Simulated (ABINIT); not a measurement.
# WN2 (P-6m2): G0W0 in ABINIT against the bands in the screening, part 2 of 2

How does the gap of WN2 (P-6m2) converge in the bands in the screening?

ABINIT 10.8.3; LDA and many-body steps on it, plane waves. Known limits of the many-body steps: not at the basis limit; no spin-orbit coupling; coarse k mesh.

So far. Step 2 (Screening, 3×3×4 mesh, 20 bands, screening to 106.1 eV): Local fields lower ε∞ by 7 %. On a Γ-centred mesh this coarse the value itself is usually too large, while a short band sum pulls it down. Step 3 (20 bands): The gap on the mesh goes from 1.26 eV to 1.82 eV, a correction of +0.56 eV.

### 5. 23 bands

This step: G0W0 on LDA, plane waves, norm-conserving pseudopotentials.

run.abi reads:

```
acell 3*1.0 Angstrom
rprim 
  2.916411721865 -0.000000000017 0.000000000000
  -1.458205860918 2.525686639039 0.000000000000
  0.000000000000 0.000000000000 3.901108730000
ntypat 2
znucl 74 7
natom 3
typat 1 2 2
xred 
  0.666666666667 0.333333333333 0.500000000000
  0.000000000000 -0.000000000000 0.818249040000
  0.000000000000 -0.000000000000 0.181750960000
pp_dirpath "pseudos"
pseudos "W.upf, N.upf"
ecut 36
ngkpt 3 3 4
nshiftk 1
shiftk 0 0 0
kptopt 1
chksymbreak 0
istwfk *1
occopt 1
irdwfk 1
optdriver 4
nband 23
gwcalctyp 0
ecutsigx 36
symsigma 1
nkptgw 3
kptgw 
  0.3333333333 0.3333333333 0.5000000000
  0.3333333333 0.3333333333 0.0000000000
  0.0000000000 0.0000000000 0.0000000000
bdgw 
  11 14
  11 14
  10 14
ecuteps 3.9
irdscr 1
ppmodel 1
indata_prefix "in"
outdata_prefix "out"
tmpdata_prefix "tmp"
```

Started as:

```sh
> OMP_NUM_THREADS=1 mpirun -n 4 abinit run.abi > log
```

The log of the run:

```text
.Version 10.8.3 of ABINIT. v10.8.2 released Aug 2026.

 Symmetries : space group P-6 m 2 (#187); Bravais hP (primitive hexag.)
[... echo of the input left out ...]
== DATASET  1 ==================================================================
-   mpi_nproc: 4, omp_nthreads: 1 (-1 if OMP is not activated)

--- !DatasetInfo
iteration_state: {dtset: 1, }
dimensions: {natom: 3, nkpt: 9, mband: 23, nsppol: 1, nspinor: 1, nspden: 1, mpw: 2041, }
cutoff_energies: {ecut:  36.0, pawecutdg:  -1.0, }
electrons: {nelect:   2.40000000E+01, charge:   0.00000000E+00, occopt:   1.00000000E+00, tsmear:   1.00000000E-02, }

 SIGMA: Calculation of the GW corrections

 Based on a program developped by R.W. Godby, V. Olevano, G. Onida, and L. Reining.
 Incorporated in ABINIT by V. Olevano, G.-M. Rignanese, and M. Torrent.
.Using double precision arithmetic ; gwpc =  8

[... cell and pseudopotentials left out ...]
--------------------------------------------------------------------------------

 ==== K-mesh for the wavefunctions ====
 Number of points in the irreducible wedge :     9
[... list of points left out ...]
 Together with 12 symmetry operations and time-reversal symmetry
 yields    36 points in the full Brillouin Zone.

 ==== Q-mesh for screening function ====
 Number of points in the irreducible wedge :     9
[... list of points left out ...]
 Together with 12 symmetry operations and time-reversal symmetry
 yields    36 points in the full Brillouin Zone.

 vcoul_init : cutoff-mode = AUXILIARY_FUNCTION
 q-points for optical limit:   1
     1)      0.000010    0.000020    0.000030
 setmesh: FFT mesh size selected  =    25x   25x   40
          total number of points  =        25000

 Number of electrons calculated from density =   24.0000; Expected =   24.0000
[...]
number of plane-waves for wavefunctions          2041
 number of bands                                    23
 number of q-points in IBZ                           9
 number of frequencies                               2
 number of real frequencies                          1
 number of imag frequencies                          1

 matrix elements of self-energy operator (all in [eV])

 Perturbative Calculation

--- !SelfEnergy_ee
iteration_state: {dtset: 1, }
kpoint     : [   0.333,    0.333,    0.500, ]
spin       : 1
KS_gap     :    1.652
QP_gap     :    2.051
Delta_QP_KS:    0.400
data: !SigmaeeData |
     Band     E0 <VxcDFT>   SigX SigC(E0)      Z dSigC/dE  Sig(E)    E-E0       E
       11  10.580 -15.275 -17.954   3.661   0.807  -0.239 -14.482   0.793  11.372
       12  14.224 -17.990 -18.782   2.523   0.808  -0.238 -16.592   1.399  15.622
       13  15.875 -17.786 -12.303  -3.273   0.814  -0.229 -15.988   1.798  17.674
[...]
--- !SelfEnergy_ee
iteration_state: {dtset: 1, }
kpoint     : [   0.333,    0.333,    0.000, ]
spin       : 1
KS_gap     :    2.046
QP_gap     :    2.864
Delta_QP_KS:    0.818
data: !SigmaeeData |
     Band     E0 <VxcDFT>   SigX SigC(E0)      Z dSigC/dE  Sig(E)    E-E0       E
[...]
--- !SelfEnergy_ee
iteration_state: {dtset: 1, }
kpoint     : [   0.000,    0.000,    0.000, ]
spin       : 1
KS_gap     :    2.511
QP_gap     :    3.102
Delta_QP_KS:    0.591
data: !SigmaeeData |
     Band     E0 <VxcDFT>   SigX SigC(E0)      Z dSigC/dE  Sig(E)    E-E0       E
[...]
13  15.556 -17.597 -12.717  -2.436   0.814  -0.228 -15.606   1.990  17.547
       14  15.556 -17.597 -12.717  -2.436   0.814  -0.228 -15.606   1.990  17.547

== END DATASET(S) ==============================================================
================================================================================

 -outvars: echo values of variables after computation  --------
           etotal      0.0000000000E+00
            nband          23
             nkpt           9
          spgroup         187
 [... the other variables as echoed above ...]

 Calculation completed.
```

Wall time 2.9 s (4 MPI ranks of Arm Neoverse V1, shared host); peak memory 0.09 GiB; 11 s of CPU time.

This step gave:

- G0W0 gap on the points computed: 1.808 eV
- starting gap on the mesh: 1.260 eV
- k of the valence top: 0.3333, 0.3333, 0.5
- k of the conduction bottom: 0.3333, 0.3333, 0
- Z at the valence top: 0.808
- Z at the conduction bottom: 0.818
- least direct G0W0 gap on the computed points: 2.052 eV

Against the run before, the gap moves by −0.016 eV.

### 6. Screening, 3×3×4 mesh, 39 bands, screening to 106.1 eV

This step: RPA screening on LDA, plane waves, norm-conserving pseudopotentials.

Edit run.abi of step 5 so:

```diff
@@ -24,19 +24,8 @@
 irdwfk 1
-optdriver 4
-nband 23
-gwcalctyp 0
-ecutsigx 36
-symsigma 1
-nkptgw 3
-kptgw 
-  0.3333333333 0.3333333333 0.5000000000
-  0.3333333333 0.3333333333 0.0000000000
-  0.0000000000 0.0000000000 0.0000000000
-bdgw 
-  11 14
-  11 14
-  10 14
+optdriver 3
+nband 39
 ecuteps 3.9
-irdscr 1
-ppmodel 1
+inclvkb 2
+awtr 1
+symchi 1
 indata_prefix "in"
```

The log of the run:

```text
.Version 10.8.3 of ABINIT. v10.8.2 released Aug 2026.

 Symmetries : space group P-6 m 2 (#187); Bravais hP (primitive hexag.)
[... echo of the input left out ...]
== DATASET  1 ==================================================================
-   mpi_nproc: 4, omp_nthreads: 1 (-1 if OMP is not activated)

--- !DatasetInfo
iteration_state: {dtset: 1, }
dimensions: {natom: 3, nkpt: 9, mband: 39, nsppol: 1, nspinor: 1, nspden: 1, mpw: 2041, }
cutoff_energies: {ecut:  36.0, pawecutdg:  -1.0, }
[...]
--------------------------------------------------------------------------------
[... chi0 elements left out ...]
 For q-point:  0.000010 0.000020 0.000030
  dielectric constant =  17.2711
  dielectric constant without local fields =  18.5789

  Average fulfillment of the sum rule on Im[epsilon] for q-point    1 :     50.13  [%]
[... wings left out ...]
  q-point number  2        q = ( 0.333333, 0.000000, 0.000000) [r.l.u.]
--------------------------------------------------------------------------------
[... chi0 elements left out ...]
  Average fulfillment of the sum rule on Im[epsilon] for q-point    2 :     67.06  [%]

 [... 7 further q-points ...]
```

It took 5.2 s on 4 MPI ranks; peak memory 0.38 GiB.

This step gave:

```yaml
eps_infinity_with_local_fields_on_this_mesh_along_the_program_s_q_direction: 17.27
the_same_without_local_fields: 18.58
plasma_frequency: 33.94 eV
plane_waves_in_the_screening_matrix: 73
```

### 7. 39 bands

This step: G0W0 on LDA, plane waves, norm-conserving pseudopotentials.

Edit run.abi of step 6 so:

```diff
@@ -24,8 +24,19 @@
 irdwfk 1
-optdriver 3
-nband 39
+optdriver 4
+nband 23
+gwcalctyp 0
+ecutsigx 36
+symsigma 1
+nkptgw 3
+kptgw 
+  0.3333333333 0.3333333333 0.5000000000
+  0.3333333333 0.3333333333 0.0000000000
+  0.0000000000 0.0000000000 0.0000000000
+bdgw 
+  11 14
+  11 14
+  10 14
 ecuteps 3.9
-inclvkb 2
-awtr 1
-symchi 1
+irdscr 1
+ppmodel 1
 indata_prefix "in"
```

The log of the run:

```text
.Version 10.8.3 of ABINIT. v10.8.2 released Aug 2026.

 Symmetries : space group P-6 m 2 (#187); Bravais hP (primitive hexag.)
[... echo of the input left out ...]
== DATASET  1 ==================================================================
-   mpi_nproc: 4, omp_nthreads: 1 (-1 if OMP is not activated)

--- !DatasetInfo
iteration_state: {dtset: 1, }
dimensions: {natom: 3, nkpt: 9, mband: 23, nsppol: 1, nspinor: 1, nspden: 1, mpw: 2041, }
cutoff_energies: {ecut:  36.0, pawecutdg:  -1.0, }
[...]
Band     E0 <VxcDFT>   SigX SigC(E0)      Z dSigC/dE  Sig(E)    E-E0       E
[...]
13  15.556 -17.597 -12.717  -2.392   0.824  -0.213 -15.546   2.051  17.607
       14  15.556 -17.597 -12.717  -2.392   0.824  -0.213 -15.546   2.051  17.607

== END DATASET(S) ==============================================================
================================================================================

 -outvars: echo values of variables after computation  --------
           etotal      0.0000000000E+00
            nband          23
             nkpt           9
          spgroup         187
 [... the other variables as echoed above ...]

 Calculation completed.
```

Wall time 2.9 s (4 MPI ranks); peak memory 0.09 GiB; 11 s of CPU time.

This step gave:

* G0W0 gap on the points computed: 1.768 eV
* starting gap on the mesh: 1.260 eV
* k of the valence top: 0.3333, 0.3333, 0.5
* k of the conduction bottom: 0.3333, 0.3333, 0
* least direct G0W0 gap on the computed points: 1.996 eV

Against the run before, the gap moves by −0.040 eV.

### 8. Side by side

Times are wall times on 4 MPI ranks of Arm Neoverse V1, shared host, good to a factor of about two. A run's time includes the screening step that it read.

```
     run   mesh  bands  screening cutoff (eV)  DFT gap (eV)  gap on the mesh (eV)  direct (eV)  ε∞ used   time
20 bands  3×3×4     23                  106.1         1.260                 1.824        2.079    16.85  6.1 s
23 bands  3×3×4     23                  106.1         1.260                 1.808        2.052    17.08  6.5 s
39 bands  3×3×4     23                  106.1         1.260                 1.768        1.996    17.27  8.1 s
```

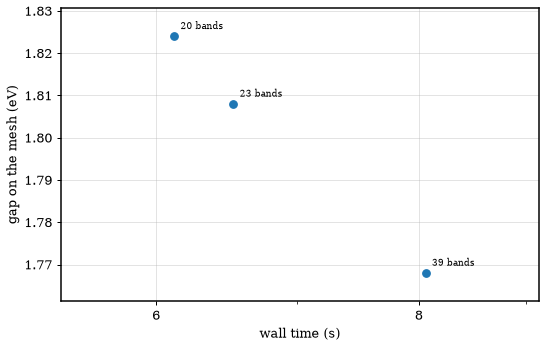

Result against wall time.

### 9. What came out

```json
{
 "20 bands": "1.824 eV",
 "23 bands": "1.808 eV",
 "39 bands": "1.768 eV",
 "known limits": "not at the basis limit; no spin-orbit coupling; coarse k mesh"
}
```

**Reading.** The setting moved: bands in the screening. From 20 bands to 39 bands the gap moves by −0.06 eV. The last step still moves it by −0.040 eV. Bands and screening cutoff are coupled, so a series along one setting does not show full convergence. Bands and cutoff are finite, so the gap is not at the basis limit. The miss can reach some tenths of an eV and take either sign; the mesh is an error of its own. In the G0W0 runs levels were corrected at 3 k points alone, so a gap called «on the mesh» is the least over those, and an edge elsewhere would be missed. The 3×3×4 mesh is coarse for this cell, which bears on the long-range parts of exchange and screening. The many-body steps are scalar-relativistic: spin-orbit coupling is not in them.

[Paths, hosts, dates, memory and timing lines, banners, echoed tables and standing remarks are left out of the program output.]

[Logs are printed without paths, hosts, clocks, repeated set-up lines and the standing remarks that a program may print on its own settings, such as how far it seeks lower states.]

[Runs of the session that timed out or met a known fault of the program may be left out.]

[Hosts, paths, dates, database ids (printed as entryN), source tags and the programs' standing remarks are cut or masked in the printed files.]

[G0W0 gaps are taken among the corrected bands and points alone; a level outside them can change the order at an edge.]

[Where the unnamed code stands beside ABINIT at settings called matched, ABINIT's density can come from a denser mesh and the files from another edition; pairs whose starting gaps differed by over 0.03 eV were left out, so agreement reads better than it is.]
